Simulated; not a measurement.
## Geometry relaxation, with input and output: BiF3 (part 1 of 2)

BiF3 (Pnma, 16 atoms in the cell), computed with DFT, PBE, plane-wave PAW, default files, scalar-relativistic, no spin polarisation.

The structure derives from an entry of the Crystallography Open Database. It belongs to a series of runs on one base structure; here: ions relaxed at fixed cell. Figures and captions count atoms from 1; the log counts them from 0 in places.

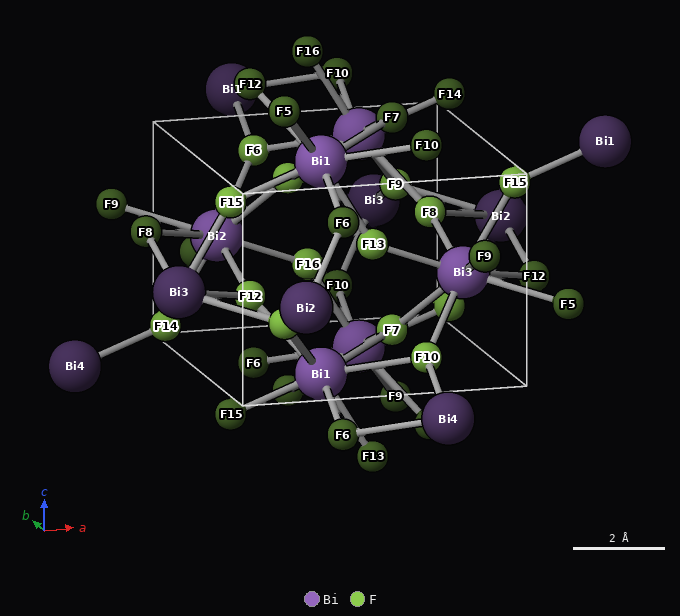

Fig. 1: The starting structure (ball-and-stick view of the cell of the calculation, seen slightly off an axis; neighbours outside the cell are drawn fainter; atoms are numbered from 1 in the order of the input).

Key numbers

| quantity | value |
| --- | --- |
| outcome | converged |
| space group (tolerance 0.01 Å) | Pnma (62) |
| electrons treated | 144 |
| free energy | −59291.8655 eV |
| Fermi energy | 8.437 eV |
| gap on the k-point mesh | 4.81 eV |
| pressure | 3.89 GPa |
| final volume | 222.85 Å³ |
| field gradient V_zz (10²¹ V/m²) | Bi 10.19, Bi 10.19, Bi 10.19, Bi 10.19, F −7.08, F −7.08, F −7.08, F −7.08 (the first 8 of 16 sites) |
| largest force (length of the vector) at the end | 0.003 eV/Å |
| final cell | a = 6.561 Å, b = 7.015 Å, c = 4.841 Å, α = 90.00°, β = 90.00°, γ = 90.00° |
| hardware | 4 threads of Arm Neoverse N1, 54 GiB of memory available, shared host |
| wall time | 96 s (CPU time 6.1 min) |
| peak memory | 1.1 GiB |

Remarks

Warnings of the run: the field gradients leave out spin–orbit coupling; the SCF threshold is looser than advised for the printed stress. Spin–orbit coupling is left out, which matters for Bi.

The input
```yaml
crystal:
  lattice:
    - [6.5614, 0.0, 0.0]
    - [0.0, 7.0153, 0.0]
    - [0.0, 0.0, 4.8414]
  atoms:
    - { symbol: Bi, position: [0.3547, 0.25, 0.0349] }
    - { symbol: Bi, position: [0.1453, 0.75, 0.5349] }
    - { symbol: Bi, position: [0.8547, 0.25, 0.4651] }
    - { symbol: Bi, position: [0.6453, 0.75, 0.9651] }
    - { symbol: F, position: [0.1652, 0.0577, 0.3528] }
    - { symbol: F, position: [0.3348, 0.9423, 0.8528] }
    - { symbol: F, position: [0.6652, 0.4423, 0.1472] }
    - { symbol: F, position: [0.8348, 0.5577, 0.6472] }
    - { symbol: F, position: [0.8348, 0.9423, 0.6472] }
    - { symbol: F, position: [0.6652, 0.0577, 0.1472] }
    - { symbol: F, position: [0.3348, 0.5577, 0.8528] }
    - { symbol: F, position: [0.1652, 0.4423, 0.3528] }
    - { symbol: F, position: [0.5361, 0.25, 0.6271] }
    - { symbol: F, position: [0.9639, 0.75, 0.1271] }
    - { symbol: F, position: [0.0361, 0.25, 0.8729] }
    - { symbol: F, position: [0.4639, 0.75, 0.3729] }
kpoints:
  mp_grid: { grid: [4, 4, 6] }
scf:
  occupations: { method: fermi_dirac, width: 0.01 }
hamiltonian:
  xc: pbe
  pseudopotentials: { kind: paw }
output:
  forces: true
  stress: true
  populations: true
  efg: { quadrupole_moments_barn: { Bi: -0.516 }, contact_densities: true }
relax:
  f_tol: 0.02
  max_steps: 60
```

Command:
```bash
dft run input.yaml --threads 4 --pin off --max-ram 8192MiB --backend cpu --events-out ev --progress --plain --runs-dir out
```

Log
```
Warning: output.stress: scf.convergence.dr2_threshold = 1e-7 eV (the SCF's general default) is looser than the 1.6e-9 eV advised for a printed stress (1e-10 eV for each atom of the cell: 16). What an SCF threshold leaves in a stress goes as its square root, and in the free energy as the threshold itself, and one threshold admits the most on a small cell: of the crystals measured, under no hybrid functional and no lock of the moments, on runs that ended without the residual-converged pass, on stresses that held no estimate of that error, the worst erred by over 100 MPa in a component at 1e-7 eV an atom and by under 5 at 1e-10. Every solve of this run answers to scf.convergence.dr2_threshold, and the tensor of one is reported: a single SCF on the reported geometry and on this run's grids (its basis.xc_grid and basis.ecutrho_ratio typed), with scf.convergence.dr2_threshold at 1.6e-9 eV or tighter, prints it and tightens no other solve. Else set scf.convergence.dr2_threshold to 1.6e-9 eV or tighter. The threshold is an SCF's pass mark: one that does not reach it within its budget of iterations ends unconverged, or closes short of it on a stop that the run arms, and scf.convergence.dr2_threshold's page says what that costs each kind of run
Bi: output.efg is read without spin–orbit coupling, which moves field gradients at and beside such atoms by some per cent and up to a factor of two; PAW files take it under magnetization.noncollinear and magnetization.spin_orbit
Engine: dft, aarch64-unknown-linux-gnu
Pseudopotentials: kind: paw
Pseudopotential: Bi, paw, valence charge 15, recommended cutoff 420 eV (normal), Bi.paw
Pseudopotential: F, paw, valence charge 7, recommended cutoff 420 eV (normal), F.paw
Functional definition: PBE
  parameter kappa = 0.804
  parameter beta = 0.06672455060314922
  exchange = pbe_x(kappa = kappa, mu = beta*pi^2/3)
  correlation = pbe_c(beta = beta)
Crystal: 16 atoms, lattice volume = 222.851 Å³
Basis set: ecut = 420 eV, 4335 PW (Γ), exchange–correlation on 90×96×72 points (8 copies of the dense FFT grid, shifted against one another)
Bands: 88, of which v1, the nominal top of the filled ones, is band 72 counted from 1 (71 counted from 0)
Symmetry: 8 space group operations
Space group: Pnma (ITA 62), of the structure as read, at distance tolerance 6.1e-5 Å
k-points: 36 of 96
Non-local potential: Bi, projectors of the file, l = 0: 2, l = 1: 2, l = 2: 2, l = 3: 2
Non-local potential: F, projectors of the file, l = 0: 2, l = 1: 2, l = 2: 1
PAW form: soft (Blöchl's): semilocal exchange-correlation on the pseudo side does not see the compensation charge
PAW one-centre angular grid: Bi, 590 points (default); XC on 64 Gauss nodes
PAW one-centre angular grid: F, 110 points (default); XC on 64 Gauss nodes
Initial density: superposition of atomic densities (neutral atoms: chi_scale 0, normalization atom), corrected by the library's trained network
Initial wavefunctions: pseudopotential atomic-orbital guess
Functional: x = pbe(κ = 0.804, μ = 0.2195149727645171), c = pbe(β = 0.06672455060314922)
SCF iter   1: F=—  HF=-59291.824605 eV  |F-HF|=—  |Δ(HF+E_count)|=         —  Δρ=1.88e-3  dr2=1.78e-3  ethr=1.77e-3  ⟨swp⟩=6.0  Hψ=12027  notcnv=0  defer=16
preconditioner: auto → Resta (q_TF=auto, 2.537 Å⁻¹)  ε∞=3.4  [insulator: Δε(μ)=4.790 eV  Ē_g=19.120 eV  σ=0.010 eV  W_gap=1.00  n_scr=62 (ndim 8)  ℏωp=29.8 eV  f_vac=0.072  D(μ)=0.00/eV (n_scr^D=0)  ε∞_Penn≈3.4]
SCF iter   2: F=—  HF=-59291.830513 eV  |F-HF|=—  |Δ(HF+E_count)|=   5.91e-3  Δρ=1.04e-3  dr2=5.47e-4  ethr=1.24e-6  ⟨swp⟩=3.0  Hψ=8389  notcnv=0  defer=359
SCF iter   3: F=—  HF=-59291.831638 eV  |F-HF|=—  |Δ(HF+E_count)|=   1.12e-3  Δρ=3.90e-4  dr2=2.23e-4  ethr=3.80e-7  ⟨swp⟩=2.0  Hψ=5605  notcnv=0  defer=359
iter 4 did not close the SCF: its close was put off for the readings that it lacked (scf_convergence_deferred on its scf_iter line)
SCF iter   4: F=-59291.831619 eV  HF=-59291.831615 eV  |F-HF|=4.48e-6  |Δ(HF+E_count)|=   2.27e-5  Δρ=8.26e-5  dr2=6.98e-6  ethr=1.55e-7  ⟨swp⟩=2.0  Hψ=4105  notcnv=0  defer=359
iter 5 did not close the SCF: its close was put off for the readings that it lacked (scf_convergence_deferred on its scf_iter line)
SCF iter   5: F=-59291.831621 eV  HF=-59291.831619 eV  |F-HF|=1.60e-6  |Δ(HF+E_count)|=   4.41e-6  Δρ=2.98e-5  dr2=1.34e-6  ethr=4.85e-9  ⟨swp⟩=2.7  Hψ=6105  notcnv=0  defer=359
SCF iter   6: F=-59291.831621 eV  HF=-59291.831621 eV  |F-HF|=1.09e-7  |Δ(HF+E_count)|=   1.77e-6  Δρ=6.56e-6  dr2=9.15e-8  ethr=9.27e-10  ⟨swp⟩=2.0  Hψ=9662  notcnv=0
SCF 1 converged in 6 iterations: F = -59291.831621 eV  dr2 = 9.15e-8
  greatest PAW one-centre occupation: 0.992 electrons in one spin orbital (limit 2), on the Bi atom at site 3 (counted from 0), in its partial waves of l = 2
relax step   1: F+E_penalty+E_count = -59291.83162117 eV  Δ(F+E_penalty+E_count) = +0.000e0 eV  max|allowed force component| = 1.693e-1 eV/Å  Δτ_max = 0.0000 Å  (6 SCF iters, dr2 threshold 1.00e-5 eV, accepted)
Initial density: handed on by an earlier stage of this run
Initial wavefunctions: those handed on with the density
iter 1 solved again at ethr=8.83e-6 eV; its pass at ethr=3.10e-3 eV (dr2=1.27e-2 eV) is discarded
SCF iter   1: F=—  HF=-59291.858045 eV  |F-HF|=—  |Δ(HF+E_count)|=         —  Δρ=4.26e-3  dr2=1.34e-2  ethr=8.83e-6  ⟨swp⟩=2.6  Hψ=10046  notcnv=0  defer=358
preconditioner: auto → Resta (q_TF=auto, 2.537 Å⁻¹)  ε∞=3.4  [insulator: Δε(μ)=4.795 eV  Ē_g=19.094 eV  σ=0.010 eV  W_gap=1.00  n_scr=62 (ndim 8)  ℏωp=29.8 eV  f_vac=0.073  D(μ)=0.00/eV (n_scr^D=0)  ε∞_Penn≈3.4]
SCF iter   2: F=—  HF=-59291.855314 eV  |F-HF|=—  |Δ(HF+E_count)|=   2.73e-3  Δρ=1.93e-3  dr2=2.30e-3  ethr=8.83e-6  ⟨swp⟩=2.7  Hψ=4927  notcnv=0  defer=358
SCF iter   3: F=—  HF=-59291.855305 eV  |F-HF|=—  |Δ(HF+E_count)|=   8.95e-6  Δρ=3.82e-4  dr2=1.74e-4  ethr=1.60e-6  ⟨swp⟩=2.0  Hψ=5506  notcnv=0  defer=358
SCF iter   4: F=—  HF=-59291.855559 eV  |F-HF|=—  |Δ(HF+E_count)|=   2.54e-4  Δρ=1.77e-4  dr2=4.07e-5  ethr=1.21e-7  ⟨swp⟩=2.2  Hψ=4716  notcnv=0  defer=358
SCF iter   5: F=—  HF=-59291.855563 eV  |F-HF|=—  |Δ(HF+E_count)|=   3.88e-6  Δρ=5.47e-5  dr2=5.59e-6  ethr=2.83e-8  ⟨swp⟩=2.0  Hψ=4105  notcnv=0  defer=358
SCF iter   6: F=-59291.855564 eV  HF=-59291.855564 eV  |F-HF|=2.47e-7  |Δ(HF+E_count)|=   1.28e-6  Δρ=2.48e-5  dr2=9.41e-7  ethr=1.24e-9  ⟨swp⟩=4.4  Hψ=11166  notcnv=0
SCF 2 converged in 6 iterations: F = -59291.855564 eV  dr2 = 9.41e-7
  greatest PAW one-centre occupation: 0.992 electrons in one spin orbital (limit 2), on the Bi atom at site 2 (counted from 0), in its partial waves of l = 2
relax step   2: F+E_penalty+E_count = -59291.85556371 eV  Δ(F+E_penalty+E_count) = -2.394e-2 eV  max|allowed force component| = 1.063e-1 eV/Å  Δτ_max = 0.0274 Å  (6 SCF iters, dr2 threshold 1.79e-6 eV, accepted)
SCF iter   1: F=—  HF=-59291.862519 eV  |F-HF|=—  |Δ(HF+E_count)|=         —  Δρ=3.33e-3  dr2=6.76e-3  ethr=6.30e-5  ⟨swp⟩=3.8  Hψ=7031  notcnv=0  defer=355
preconditioner: auto → Resta (q_TF=auto, 2.537 Å⁻¹)  ε∞=3.4  [insulator: Δε(μ)=4.815 eV  Ē_g=19.072 eV  σ=0.010 eV  W_gap=1.00  n_scr=62 (ndim 8)  ℏωp=29.8 eV  f_vac=0.072  D(μ)=0.00/eV (n_scr^D=0)  ε∞_Penn≈3.4]
SCF iter   2: F=—  HF=-59291.861571 eV  |F-HF|=—  |Δ(HF+E_count)|=   9.48e-4  Δρ=1.53e-3  dr2=1.36e-3  ethr=4.70e-6  ⟨swp⟩=3.0  Hψ=6485  notcnv=0  defer=355
SCF iter   3: F=—  HF=-59291.861659 eV  |F-HF|=—  |Δ(HF+E_count)|=   8.74e-5  Δρ=2.99e-4  dr2=1.03e-4  ethr=9.44e-7  ⟨swp⟩=3.0  Hψ=5582  notcnv=0  defer=355
SCF iter   4: F=—  HF=-59291.861856 eV  |F-HF|=—  |Δ(HF+E_count)|=   1.97e-4  Δρ=1.21e-4  dr2=2.31e-5  ethr=7.15e-8  ⟨swp⟩=2.1  Hψ=4483  notcnv=0  defer=355
SCF iter   5: F=—  HF=-59291.861857 eV  |F-HF|=—  |Δ(HF+E_count)|=   1.50e-6  Δρ=2.36e-5  dr2=1.25e-6  ethr=1.61e-8  ⟨swp⟩=2.0  Hψ=4107  notcnv=0  defer=355
SCF iter   6: F=-59291.861858 eV  HF=-59291.861858 eV  |F-HF|=1.20e-8  |Δ(HF+E_count)|=   9.26e-7  Δρ=8.70e-6  dr2=1.09e-7  ethr=4.90e-10  ⟨swp⟩=4.9  Hψ=11493  notcnv=0
SCF 3 converged in 6 iterations: F = -59291.861858 eV  dr2 = 1.09e-7
relax step   3: F+E_penalty+E_count = -59291.86185797 eV  Δ(F+E_penalty+E_count) = -6.294e-3 eV  max|allowed force component| = 4.810e-2 eV/Å  Δτ_max = 0.0261 Å  (6 SCF iters, dr2 threshold 7.06e-7 eV, accepted)
SCF iter   1: F=—  HF=-59291.868079 eV  |F-HF|=—  |Δ(HF+E_count)|=         —  Δρ=3.07e-3  dr2=1.31e-2  ethr=3.26e-5  ⟨swp⟩=5.2  Hψ=9135  notcnv=0  defer=353
preconditioner: auto → Resta (q_TF=auto, 2.537 Å⁻¹)  ε∞=3.4  [insulator: Δε(μ)=4.819 eV  Ē_g=19.084 eV  σ=0.010 eV  W_gap=1.00  n_scr=62 (ndim 8)  ℏωp=29.8 eV  f_vac=0.072  D(μ)=0.00/eV (n_scr^D=0)  ε∞_Penn≈3.4]
SCF iter   2: F=—  HF=-59291.864930 eV  |F-HF|=—  |Δ(HF+E_count)|=   3.15e-3  Δρ=1.34e-3  dr2=1.69e-3  ethr=9.11e-6  ⟨swp⟩=3.0  Hψ=6602  notcnv=0  defer=353
SCF iter   3: F=—  HF=-59291.864831 eV  |F-HF|=—  |Δ(HF+E_count)|=   9.95e-5  Δρ=2.63e-4  dr2=5.32e-5  ethr=1.17e-6  ⟨swp⟩=2.0  Hψ=5630  notcnv=0  defer=353
SCF iter   4: F=—  HF=-59291.865084 eV  |F-HF|=—  |Δ(HF+E_count)|=   2.54e-4  Δρ=9.26e-5  dr2=1.19e-5  ethr=3.70e-8  ⟨swp⟩=2.6  Hψ=5140  notcnv=0  defer=353
SCF iter   5: F=—  HF=-59291.865084 eV  |F-HF|=—  |Δ(HF+E_count)|=   9.83e-7  Δρ=3.20e-5  dr2=1.67e-6  ethr=8.26e-9  ⟨swp⟩=2.4  Hψ=5019  notcnv=0  defer=353
SCF iter   6: F=-59291.865084 eV  HF=-59291.865084 eV  |F-HF|=2.13e-8  |Δ(HF+E_count)|=   2.44e-7  Δρ=8.14e-6  dr2=1.13e-7  ethr=3.29e-10  ⟨swp⟩=5.0  Hψ=12037  notcnv=0
SCF 4 converged in 6 iterations: F = -59291.865084 eV  dr2 = 1.13e-7
relax step   4: F+E_penalty+E_count = -59291.86508377 eV  Δ(F+E_penalty+E_count) = -3.226e-3 eV  max|allowed force component| = 2.033e-2 eV/Å  Δτ_max = 0.0278 Å  (6 SCF iters, dr2 threshold 4.74e-7 eV, accepted)
SCF iter   1: F=—  HF=-59291.865356 eV  |F-HF|=—  |Δ(HF+E_count)|=         —  Δρ=6.42e-4  dr2=2.23e-4  ethr=5.27e-6  ⟨swp⟩=2.4  Hψ=5546  notcnv=0  defer=353
preconditioner: auto → Resta (q_TF=auto, 2.537 Å⁻¹)  ε∞=3.4  [insulator: Δε(μ)=4.814 eV  Ē_g=19.081 eV  σ=0.010 eV  W_gap=1.00  n_scr=62 (ndim 8)  ℏωp=29.8 eV  f_vac=0.071  D(μ)=0.00/eV (n_scr^D=0)  ε∞_Penn≈3.4]
SCF iter   2: F=—  HF=-59291.865327 eV  |F-HF|=—  |Δ(HF+E_count)|=   2.93e-5  Δρ=3.04e-4  dr2=4.67e-5  ethr=1.55e-7  ⟨swp⟩=2.0  Hψ=6132  notcnv=0  defer=353
SCF iter   3: F=—  HF=-59291.865545 eV  |F-HF|=—  |Δ(HF+E_count)|=   2.18e-4  Δρ=6.13e-5  dr2=5.20e-6  ethr=3.24e-8  ⟨swp⟩=2.5  Hψ=5042  notcnv=0  defer=353
SCF iter   4: F=—  HF=-59291.865545 eV  |F-HF|=—  |Δ(HF+E_count)|=   4.19e-7  Δρ=2.48e-5  dr2=8.64e-7  ethr=3.61e-9  ⟨swp⟩=2.0  Hψ=4110  notcnv=0  defer=353
SCF iter   5: F=-59291.865545 eV  HF=-59291.865545 eV  |F-HF|=1.01e-8  |Δ(HF+E_count)|=   1.44e-8  Δρ=6.38e-6  dr2=8.79e-8  ethr=6.94e-11  ⟨swp⟩=4.0  Hψ=13213  notcnv=0
SCF 5 converged in 5 iterations: F = -59291.865545 eV  dr2 = 8.79e-8
relax step   5: F+E_penalty+E_count = -59291.86554456 eV  Δ(F+E_penalty+E_count) = -4.608e-4 eV  max|allowed force component| = 3.006e-3 eV/Å  Δτ_max = 0.0051 Å  (5 SCF iters, accepted)
```

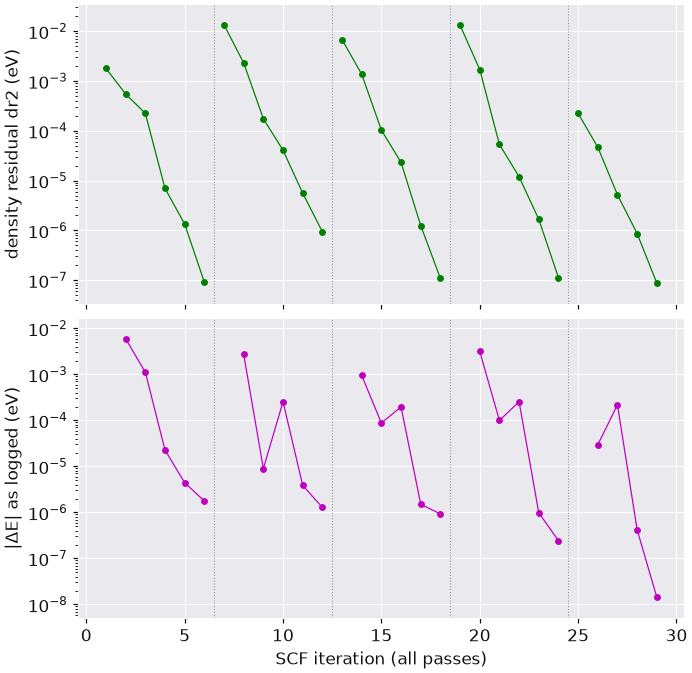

Fig. 2: Convergence of the self-consistent field: density residual dr2 and size of the energy change against the SCF iteration. The dotted lines part the SCF passes of the relaxation: geometry steps, rejected trials and re-solves on a re-selected basis. The 5 passes take 5 to 6 iterations each, 29 in all.

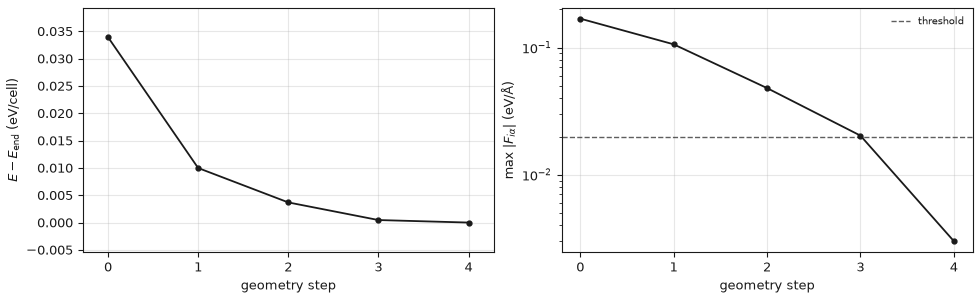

Fig. 3: Progress of the relaxation, step by step (the first geometry is step 0 here and step 1 in the log).

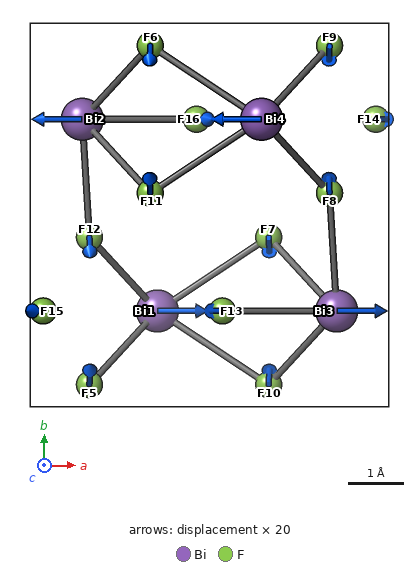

Fig. 4: The starting structure with the displacements as blue arrows, magnified 20 times (ball-and-stick view of the cell of the calculation, along the c axis). The energy falls by 33.9 meV per cell of the calculation in 4 geometry steps. The largest force component goes from 0.17 to 0.003 eV/Å. The largest moves, 0.047 Å, are those of Bi1, Bi2, Bi3 and Bi4. By element the largest moves are Bi 0.047 Å, F 0.038 Å. The lattice vectors keep their values. Among the contacts that change: Bi1–F10 2.503 → 2.447 Å, Bi1–F15 2.233 → 2.282 Å, Bi1–F12 2.395 → 2.427 Å, Bi1–F11 2.335 → 2.346 Å. Among the angles that change: Bi1–F13–Bi3 141.6° → 138.6°. The space group stays Pnma (No. 62). (Atoms are counted from 1 in the order of the input.)

```
NSCF: frozen V_eff on 36 k-points
the band table was solved once a step of the walk had ended and its energy, with any forces and stress, was formed, with the checks that follow a solve (14813 applications of the Hamiltonian). They found nothing against the state; the energy, forces and stress were not computed again (output.eigenvalues in the input reference)
SCF converged after 5 iterations
Free energy (F): -59291.865545 eV
Harris-Foulkes:  -59291.865545 eV  (|F-HF|=1.01e-8)
Internal energy: -59291.865545 eV  (E = F + TS)
E sigma→0 (E₀):  -59291.865545 eV
Fermi energy:    8.437088 eV
--- Per-component energies (eV) ---
  E_band       = -716.675669
  E_kinetic    = 3679.233091
  E_local      = -12065.774924  (includes V_loc(G=0)·N_el)
  E_nonlocal   = 3143.676070
  E_hartree    = 4137.096214
  E_xc         = -1570.103388
  E_vxc        = -1811.909273  (∫ρ·V_xc dr)
  E_paw        = -45055.471396  (= ΣΔE_a)
  E_vpaw       = -1936.111033  (= ΣTr[D̂ρ^β])
  E_aug_tail   = 0.022822  (compensation charges beyond the density's cutoff)
  E_ewald      = -11560.544033
  E_smearing   = -0.000000  (= −TS)
  E_closure    = -0.000000  (closes the sum)
  Σ components = -59291.865545   (vs F -59291.865545, Δ=0.00e0)
--- Forces (eV/Å), atoms counted from 1 ---
  atom   1  Bi    -0.00169911    -0.00000000    -0.00300629
  atom   2  Bi     0.00169911    -0.00000000    -0.00300629
  atom   3  Bi    -0.00169911     0.00000000     0.00300629
  atom   4  Bi     0.00169911     0.00000000     0.00300629
  atom   5  F     -0.00184196     0.00016276     0.00067566
  atom   6  F      0.00184196    -0.00016276     0.00067566
  atom   7  F     -0.00184196    -0.00016276    -0.00067566
  atom   8  F      0.00184196     0.00016276    -0.00067566
  atom   9  F      0.00184196    -0.00016276    -0.00067566
  atom  10  F     -0.00184196     0.00016276    -0.00067566
  atom  11  F      0.00184196     0.00016276     0.00067566
  atom  12  F     -0.00184196    -0.00016276     0.00067566
  atom  13  F      0.00061436    -0.00000000    -0.00102595
  atom  14  F     -0.00061436    -0.00000000    -0.00102595
  atom  15  F      0.00061436     0.00000000     0.00102595
  atom  16  F     -0.00061436     0.00000000     0.00102595
  max |Σ_I F_I| component: 4.34e-19 eV/Å
```
